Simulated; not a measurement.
# The ZnSe/CdSe superlattice along [001]: levels across the interface, part 3 of 3

Aim: core levels and layer-resolved states across the ZnSe/CdSe superlattice along [001]. Spin–orbit coupling is left out of the bands throughout.

DFT, LDA, plane-wave PAW, default files, scalar-relativistic.

So far, gap on the k-mesh (eV): step 3 (bands by layer) 0.519.

## 4. An end member: ZnSe

System of this step: ZnSe. Symmetry: I-4m2, No. 119, tetragonal system. Conventional cell: a = 4.258 Å, b = 4.258 Å, c = 4.972 Å, α = 90.00°, β = 90.00°, γ = 90.00°. Nearest to Zn lie 4 Se at 2.47 Å. Se has 4 Zn at 2.47 Å nearest. Farther neighbours and most contacts between anions are not listed.

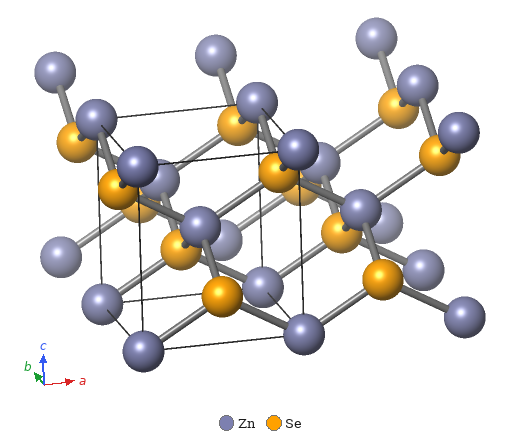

The cell of this step (zinc blue, selenium orange). 2×2×1 cells are drawn. Some periodic images of atoms are drawn too.

The pure end member fixes one end of the scale.

Input file input.yaml:

```yaml
crystal:
  lattice:
    - [4.2584139752, 0.0, 0.0]
    - [0.0, 4.2584139752, 0.0]
    - [0.0, 0.0, 4.9722533626]
  atoms:
    - { symbol: Zn, position: [0.0, 0.0, 0.0] }
    - { symbol: Se, position: [0.5, 0.0, 0.25] }
    - { symbol: Zn, position: [0.5, 0.5, 0.5] }
    - { symbol: Se, position: [0.0, 0.5, 0.75] }
kpoints:
  mp_grid: { grid: [8, 8, 6] }
scf:
  occupations: { method: fermi_dirac, width: 0.02 }
  n_extra_bands: 8
hamiltonian:
  xc: lda
  pseudopotentials: { kind: paw }
output:
  forces: true
  stress: true
  write_potential: true
  volumetric_format: []
  dos:
    projected: true
    de: 0.05
    e_range: [-30, 12]
    nscf_kmesh: { grid: [10, 10, 10] }
```

Run with:

```console
$ dft run input.yaml --threads 3 --pin off --max-ram 8192MiB --backend cpu --events-out ev --progress --plain --runs-dir out
```

Numbers of over 12 decimals in the logs are rounded to 6 here.

What it wrote:

```text
[...]
Crystal: 4 atoms, lattice volume = 90.167 Å³
Basis set: ecut = 420 eV, 1713 PW (Γ)
Bands: 36, of which v1, the nominal top of the filled ones, is band 28 counted from 1 (27 counted from 0)
Symmetry: 16 space group operations
[...]
k-points: 60 of 384 (time reversal used)
[...]
SCF iter   1: F=—  HF=-17261.452584 eV  |F-HF|=—  |Δ(HF+E_count)|=         —  Δρ=5.32e-3  dr2=1.48e-2  ethr=1.77e-3  ⟨swp⟩=6.2  Hψ=9506  notcnv=0
[...]
SCF iter   7: F=-17261.447470 eV  HF=-17261.447470 eV  |F-HF|=5.38e-8  |Δ(HF+E_count)|=   1.09e-6  Δρ=7.22e-6  dr2=6.83e-8  ethr=1.79e-10  ⟨swp⟩=10.2  Hψ=16231  notcnv=0
SCF 1 converged in 7 iterations: F = -17261.447470 eV  dr2 = 6.83e-8
[...]
SCF converged after 7 iterations
Free energy (F): -17261.447470 eV
[...]
Internal energy: -17261.447470 eV  (E = F + TS)
E sigma→0 (E₀):  -17261.447470 eV
Fermi energy:    7.195063 eV
[...]
--- Stress (GPa, compression-positive) ---
       -5.424396       0.000000       0.000000
        0.000000      -5.424396       0.000000
       -0.000000       0.000000       0.008835
  P = ⅓ Tr σ = -3.6133 GPa (-36.133 kbar)
--- Band table (eV; the first three rows and the last of 60) ---
  k-point 0: bands = [... 24 lower, 3.7585, 6.3729, 6.3729, 6.8733, 7.5168, 8.7222, 9.0251, 12.4600, ... 4 higher]
  k-point 1: bands = [... 24 lower, 3.9051, 5.8742, 6.1454, 6.1454, 8.6112, 8.6686, 9.5325, 11.8385, ... 4 higher]
  k-point 2: bands = [... 24 lower, 4.3159, 4.8032, 5.5839, 5.5839, 8.9305, 9.7313, 10.4273, 10.9116, ... 4 higher]
  k-point 59: bands = [... 24 lower, 3.8012, 3.8012, 3.8844, 3.8844, 12.6934, 12.6934, 12.9330, 12.9330, ... 4 higher]
```

The job ended after 19 s (3 threads of Intel Xeon at 2.80GHz (Skylake/Cascade Lake), shared host; peak memory 0.52 GiB; 36 s of CPU time).

This step gave:

| Quantity | Value |
| --- | --- |
| free energy | -17261.4475 eV |
| Fermi energy | 7.195 eV |
| symmetry operations | 16 |
| pressure | -3.613 GPa |
| gap on the k-mesh | 0.6434 eV |
| share of occupied states in no projected shell | 0.0108 of the occupied states in the window |

Maxima picked by a test of local sharpness, so broad peaks and shoulders can be missing; peaks within 0.45 eV of a curve's cut are left out. Valence peaks, by row:

```csv
photon energy (eV),binding energy (eV),height (% of the maximum within 13 eV),main shell,its share (%)
21.2,6.728,100,Zn 3d,82.8
21.2,5.028,33.79,Se 4p,93.72
21.2,1.778,56.49,Se 4p,98.41
100,6.728,100,Zn 3d,99.82
1487,12.73,13.87,Se 4s,92.91
1487,6.728,100,Zn 3d,97.1
1487,5.028,8.402,Se 4p,53.49
2984,12.73,43.48,Se 4s,95.83
2984,6.728,100,Zn 3d,92.99
2984,5.028,17.47,Se 4p,58.58
5415,12.73,100,Se 4s,96.81
5415,6.728,83.26,Zn 3d,85.59
5415,5.028,29.06,Se 4p,55.13
5415,1.878,30.34,Se 4p,92.31
```

From the valence-band maximum. Planar mean, electrostatic potential against z:

```
z (Å)  planar mean, electrostatic potential (eV)
 0.00                                      -2.39
 0.28                                      -2.27
 0.55                                      -2.27
 0.83                                      -1.44
 1.10                                     -0.903
 1.38                                     -0.903
 1.66                                      -1.44
 1.93                                      -2.27
 2.21                                      -2.27
 2.62                                      -2.34
 2.90                                      -2.31
 3.18                                      -1.96
 3.45                                      -1.05
 3.73                                     -0.870
 4.01                                      -1.05
 4.28                                      -1.96
 4.56                                      -2.31
 4.83                                      -2.34
```

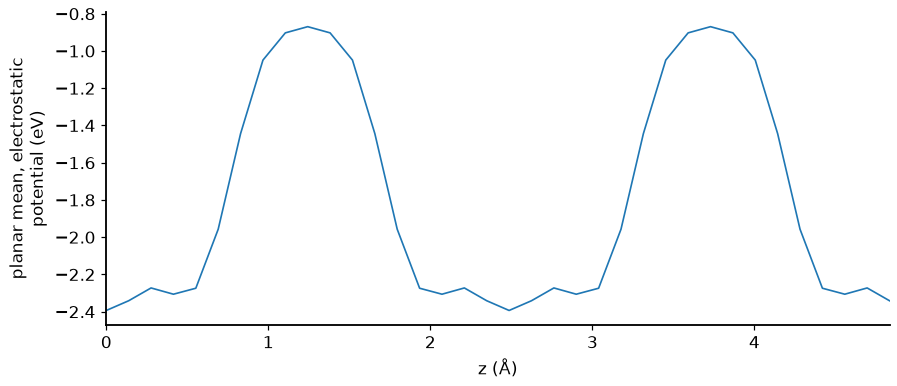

Planar mean, electrostatic potential against z.

Recipe: projected DOS times atomic cross section and asymmetry factor (linear light, 54.7° from the polarisation), occupied states only, Fermi edge at 300 K, a Lorentzian width of 0.05 eV growing by 0.03 eV per eV of binding energy, and a resolution of 0.35 eV. Curves are cut 10 eV under the photon energy, above any shell that the free atom's threshold puts out of reach, or at the lower edge of the window: 11.2 eV at 21.2 eV, 15.1 eV at 100 eV, 15.1 eV at 1486.7 eV, 15.1 eV at 2984.3 eV and 15.1 eV at 5414.7 eV. Matrix elements of the solid and inelastic losses aren't modelled, nor non-dipole terms, which matter above 3 keV.

How the area divides among the shells (%):

```
shell  21.2 eV  100 eV  1486.7 eV  2984.3 eV  5414.7 eV
Zn 4s      0.1     0.3        1.9        3.8        5.8
Zn 3d     27.1    96.5       64.9       40.1       21.0
Se 4s      0.0     1.5       12.1       25.2       40.1
Se 4p     72.6     1.7       20.9       30.7       32.9
```

Cross sections used, in Mb an electron:

```
shell  21.2 eV  100 eV  1486.7 eV  2984.3 eV  5414.7 eV
Zn 4s    0.018   0.026     4.0e-4     1.0e-4     2.8e-5
Zn 3d     0.39    0.78     0.0011     8.5e-5     8.0e-6
Se 4s        -   0.065     0.0011     2.8e-4     8.1e-5
Se 4p      2.0   0.027     6.9e-4     1.3e-4     2.4e-5
```

## 5. An end member: CdSe

System of this step: CdSe. Symmetry: I-4m2, No. 119, tetragonal system. The conventional cell has a = 4.258 Å, b = 4.258 Å, c = 5.985 Å, α = 90.00°, β = 90.00°, γ = 90.00°. Cd has 4 Se at 2.60 Å nearest. Nearest to Se lie 4 Cd at 2.60 Å. Farther neighbours and most contacts between anions are not listed.

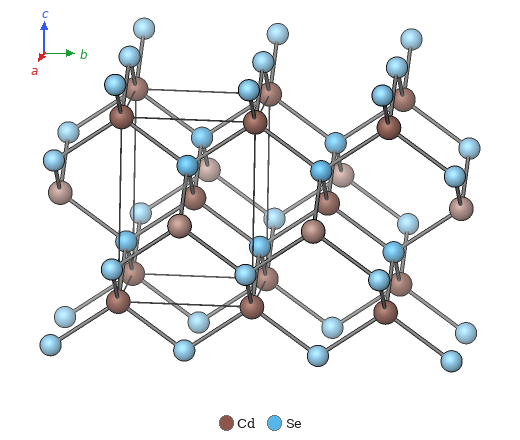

The cell of this step (cadmium brown, selenium blue). 1×2×1 cells are drawn. Some periodic images of atoms are drawn too.

The pure end member fixes one end of the scale.

input.yaml, the sections that differ from step 4:

```yaml
crystal:
  lattice:
    - [4.2584139752, 0.0, 0.0]
    - [0.0, 4.2584139752, 0.0]
    - [0.0, 0.0, 5.985054144]
  atoms:
    - { symbol: Cd, position: [0.0, 0.0, 0.0] }
    - { symbol: Se, position: [0.5, 0.0, 0.25] }
    - { symbol: Cd, position: [0.5, 0.5, 0.5] }
    - { symbol: Se, position: [0.0, 0.5, 0.75] }
output:
  forces: true
  stress: true
  write_potential: true
  volumetric_format: []
  dos:
    projected: true
    de: 0.05
    e_range: [-30, 12]
    nscf_kmesh: { grid: [10, 10, 8] }
# kpoints, scf, hamiltonian: as in step 4
```

What it wrote:

```text
[...]
Crystal: 4 atoms, lattice volume = 108.534 Å³
Basis set: ecut = 420 eV, 2125 PW (Γ)
Bands: 44, of which v1, the nominal top of the filled ones, is band 36 counted from 1 (35 counted from 0)
Symmetry: 16 space group operations
[...]
k-points: 60 of 384 (time reversal used)
[...]
SCF iter   1: F=—  HF=-27004.487929 eV  |F-HF|=—  |Δ(HF+E_count)|=         —  Δρ=7.15e-3  dr2=4.21e-2  ethr=1.77e-3  ⟨swp⟩=6.4  Hψ=9727  notcnv=0  defer=2
[...]
SCF iter   7: F=-27004.474748 eV  HF=-27004.474748 eV  |F-HF|=1.84e-8  |Δ(HF+E_count)|=   3.23e-7  Δρ=4.04e-6  dr2=2.18e-8  ethr=1.39e-10  ⟨swp⟩=12.4  Hψ=17972  notcnv=0
SCF 1 converged in 7 iterations: F = -27004.474748 eV  dr2 = 2.18e-8
  Residual-converged pass: ⟨swp⟩=1.0  Hψ=2882  notcnv=0  max |occ|·‖R‖ = 7.1e-9 eV (tolerance 1.0e-8 eV)  dr2=2.18e-8  dr2_onsite=6.52e-10  max |Δocc| = 1.1e-14
[...]
SCF converged after 7 iterations
Free energy (F): -27004.474748 eV
[...]
Internal energy: -27004.474748 eV  (E = F + TS)
E sigma→0 (E₀):  -27004.474748 eV
Entropy (-TS):   -0.000000 eV (-0.000 meV/atom)
Fermi energy:    7.900934 eV
[...]
--- Stress (GPa, compression-positive) ---
       -0.103031       0.000000      -0.000000
        0.000000      -0.103031      -0.000000
       -0.000000       0.000000       0.005413
  P = ⅓ Tr σ = -0.0669 GPa (-0.669 kbar)
--- Band table (eV; the first three rows and the last of 60) ---
  k-point 0: bands = [... 32 lower, 5.6621, 7.6800, 7.6800, 7.7001, 8.0892, 10.5548, 11.2918, 13.4968, ... 4 higher]
  k-point 1: bands = [... 32 lower, 5.7735, 6.8328, 7.5036, 7.5036, 9.0143, 10.6616, 11.3481, 13.1102, ... 4 higher]
  k-point 2: bands = [... 32 lower, 6.0881, 6.0881, 7.0687, 7.0687, 10.0811, 10.9398, 11.4381, 12.3695, ... 4 higher]
  k-point 59: bands = [... 32 lower, 5.2672, 5.2672, 5.2866, 5.2866, 12.7617, 12.7617, 12.7671, 12.7671, ... 4 higher]
```

Elapsed: 22 s, on 3 threads; peak memory 0.57 GiB.

Numbers from this step:

```
free energy                                    : -27004.4747 eV
Fermi energy                                   : 7.901 eV
pressure                                       : -0.06688 GPa
gap on the k-mesh                              : 0.3890 eV
share of occupied states in no projected shell : 0.0111 of the occupied states in the window
```

The DOS has structure finer than the step of the table below, so its rows give means over 1 eV, whole bins alone (the curve runs from -14.4 to 6.43 eV). Peaks (eV: height): total -12.4: 14.5, -8.0: 40.4, -7.7: 54.7, -4.3: 10.4; Cd 4d -8.0: 37.9, -7.7: 54.2; Se 4p -8.0: 2.32, -4.3: 6.34, -1.7: 3.90; Se 4s -12.4: 12.9; Cd 5s -12.5: 0.931, -4.3: 3.59, 3.5: 1.10.

* holds the states left over by the projection beside any projected weight of its own. Table of DOS by E, zero at the valence-band maximum; means over each step; values in states/eV/cell:

```csv
E (eV),total,Cd 4d,Se 4p,Se 4s,Cd 5s,Cd 5p*
-13,1.58,0.0737,0.00282,1.30,0.206,8.4e-4
-12,2.42,0.188,0.00214,2.12,0.0978,0.00173
-11,0,0,0,0,0,0
-10,0,0,0,0,0,0
-9,0,0,0,0,0,0
-8,17.1,16.5,0.544,0.0266,0.0494,0.0143
-7,2.86,2.62,0.0352,0.167,0.0367,0.00633
-6,0,0,0,0,0,0
-5,0.141,0.00143,0.0983,0.00249,0.0366,0.00198
-4,2.95,0.108,1.82,0.0866,0.905,0.0364
-3,1.17,0.0690,0.854,0.0537,0.151,0.0388
-2,3.79,0.173,3.31,0.0332,0.102,0.172
-1,3.50,0.192,3.12,0.0121,0.0355,0.141
0,0.446,0.0300,0.402,5.5e-4,0.00147,0.0114
1,0.0317,3.9e-4,0.00922,0.00510,0.0163,6.6e-4
2,0.353,0.00190,0.0966,0.0378,0.182,0.0343
3,1.80,0.00498,0.386,0.0896,0.730,0.590
4,2.36,0.00677,0.492,0.0383,0.755,1.07
5,2.56,0.00557,0.316,0.00689,0.350,1.89
```

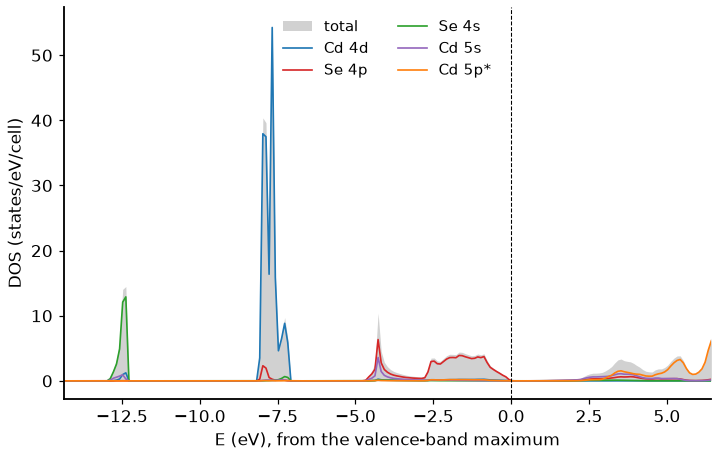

DOS, plotted against E.

Maxima picked by a test of local sharpness, so broad peaks and shoulders can be missing; peaks within 0.45 eV of a curve's cut are left out. Valence peaks, by row:

```csv
photon energy (eV),binding energy (eV),height (% of the maximum within 13 eV),main shell,its share (%)
21.2,7.798,61.73,Cd 4d,81.66
21.2,4.198,46.96,Se 4p,97.04
21.2,1.498,100,Se 4p,98.52
100,12.45,13.04,Se 4s,81.78
100,7.748,100,Cd 4d,98.74
100,4.198,6.189,Cd 4d,39.92
1487,12.45,10.14,Se 4s,76.95
1487,7.748,100,Cd 4d,98.42
1487,4.198,8.005,Se 4p,50.1
1487,1.498,11.17,Se 4p,77.62
2984,12.45,19.54,Se 4s,86.56
2984,7.748,100,Cd 4d,97.28
2984,4.198,11.65,Se 4p,49.13
2984,1.548,15.27,Se 4p,80.96
5950,12.5,48.13,Se 4s,92.54
5950,7.748,100,Cd 4d,94.37
5950,4.198,20.76,Se 4p,40.91
5950,1.598,22.48,Se 4p,81.38
```

From the valence-band maximum. Planar mean, electrostatic potential against z:

```
z (Å)  planar mean, electrostatic potential (eV)
  0.0                                      -1.63
  0.5                                     -0.908
  1.0                                     -0.590
  1.5                                     -0.187
  2.0                                     -0.598
  2.5                                     -0.914
  3.0                                      -1.61
  3.5                                     -0.906
  4.0                                     -0.575
  4.5                                     -0.185
  5.0                                     -0.617
  5.5                                     -0.927
```

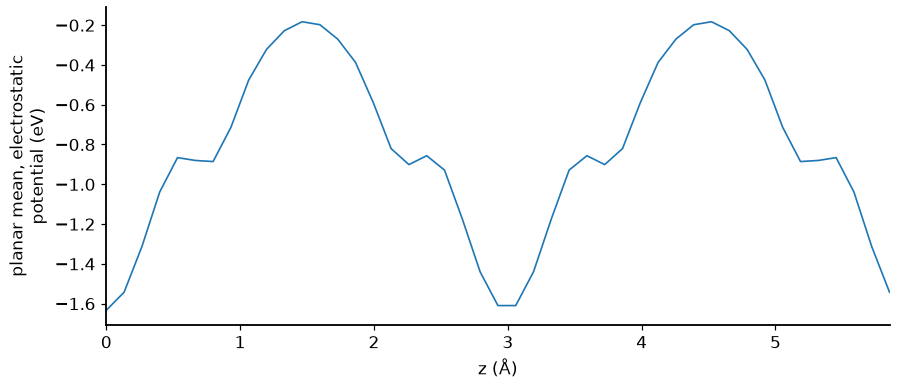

Planar mean, electrostatic potential, plotted against z.

Recipe: projected DOS times atomic cross section and asymmetry factor (linear light, 0° from the polarisation), occupied states only, Fermi edge at 300 K, a Lorentzian width of 0.2 eV growing by 0.08 eV per eV of binding energy, and a resolution of 0.45 eV. Curves are cut 10 eV under the photon energy, above any shell that the free atom's threshold puts out of reach, or at the lower edge of the window: 11.2 eV at 21.2 eV, 14.4 eV at 100 eV, 14.4 eV at 1486.7 eV, 14.4 eV at 2984.3 eV and 14.4 eV at 5950 eV. Matrix elements of the solid and inelastic losses aren't modelled, nor non-dipole terms, which matter above 3 keV.

How the area divides among the shells (%):

```csv
shell,21.2 eV,100 eV,1486.7 eV,2984.3 eV,5950 eV
Cd 5s,0.0,1.5,1.2,2.4,5.1
Cd 4d,22.2,81.2,78.3,67.0,48.1
Se 4s,0.0,11.5,8.2,15.3,29.9
Se 4p,77.6,5.7,12.3,15.2,16.7
```

## 6. What came out

```yaml
valence_top_of_cdse_above_that_of_znse: -0.23 eV (mean potential over one period in the middle of each side, tied to the strained bulks)
gaps_of_the_strained_bulks: ZnSe 0.64 eV, CdSe 0.39 eV
```

In words: The valence top of CdSe above that of ZnSe comes to -0.23 eV. Step by step: the mean potential in the middle of the ZnSe side and of the CdSe side, each less its bulk's mean potential counted from that bulk's valence top, puts the two valence tops at +0.15 and -0.08 eV on the superlattice's scale. A full set of core levels wasn't obtained in this session. At 21.2 eV the valence spectrum has its highest listed peaks within 10.8 eV at 1.6 eV (Se 4p), 4.4 eV (Se 4p), 6.6 eV (Zn 3d) and 7.8 eV (Cd 4d). At 1486.7 eV the valence spectrum has its highest listed peaks within 13 eV at 6.6 eV (Zn 3d) and 7.8 eV (Cd 4d). The shell named is the one with most of the intensity, cross sections included, not always the one with most states there. In the main run, from 1486.7 eV towards hard X-rays the Se 4s share grows by 34 points, as its cross section falls more slowly with photon energy than those of the shells it gains on. Semilocal functionals put filled localised shells such as Zn 3d too near the top of the filled states. Spin–orbit coupling is left out, which matters for the heavy atoms here. The offset carries the semilocal error of both valence tops and lacks spin–orbit coupling, and each side is only a few planes thick. Semilocal gaps are too small as a rule.

[Logs are printed without paths, hosts, clocks, repeated set-up lines and the standing remarks that a program may print on its own settings, such as how far it seeks lower states.]

[Hosts, paths, dates, database ids (printed as entryN), source tags and the programs' standing remarks are cut or masked in the printed files.]

[Maps of the electrostatic potential energy from the program leave out the sawtooth potential of an applied field or a dipole correction, so their vacuum need not be flat; work functions include it.]
